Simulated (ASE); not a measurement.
System: Cu, space group Fm-3m (No. 225).

The given structure:
```
CELL_PARAMETERS angstrom
0.00000 1.80750 1.80750
1.80750 0.00000 1.80750
1.80750 1.80750 0.00000
ATOMIC_POSITIONS crystal
Cu 0.00000 0.00000 0.00000
```

Computed with ASE ASE 3.29.0: interatomic potential or force field; energies at scaled volumes of the given cell, shape and fractions fixed unless a setting frees them, counted from the fit's minimum, third-order Birch-Murnaghan fit.

```
   setting  value
    method    EMT
potentials    EMT
```

What does the calculation give for the energy against volume? The volume takes the values 10.99, 11.28, 11.57, 11.85, 12.14 Å³/atom.

A third-order Birch–Murnaghan fit gives V0 = 11.56 Å³/atom, B0 = 134 GPa and B′ = 4.2. The energy is 13.25 meV/atom at volume 10.99 Å³/atom and 11.14 meV/atom at 12.14 Å³/atom; the lowest computed point is at volume 11.57 Å³/atom (0.00 meV/atom), and no other minimum shows among the points.

```json
{"volume (Å³/atom)": "10.99", "energy (meV/atom)": "13.25"}
{"volume (Å³/atom)": "11.28", "energy (meV/atom)": "3.17"}
{"volume (Å³/atom)": "11.57", "energy (meV/atom)": "0.00"}
{"volume (Å³/atom)": "11.85", "energy (meV/atom)": "2.91"}
{"volume (Å³/atom)": "12.14", "energy (meV/atom)": "11.14"}
```

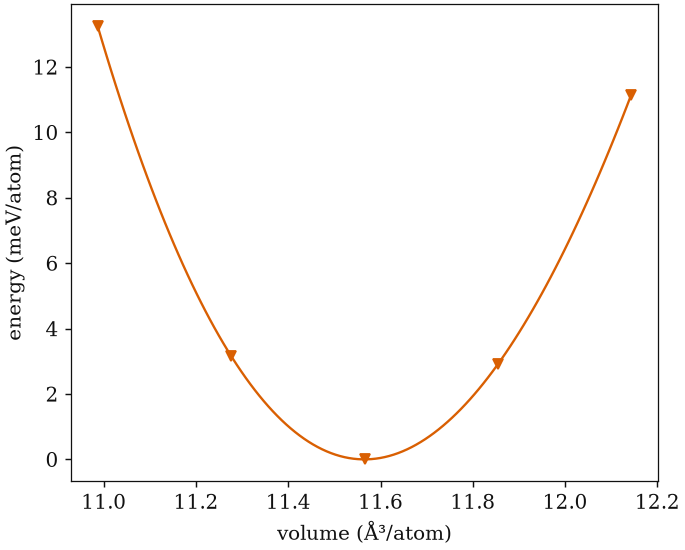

The ASE run behind this needed 0.65 s of wall time on one thread of Arm Neoverse V1. The host was shared with other jobs.
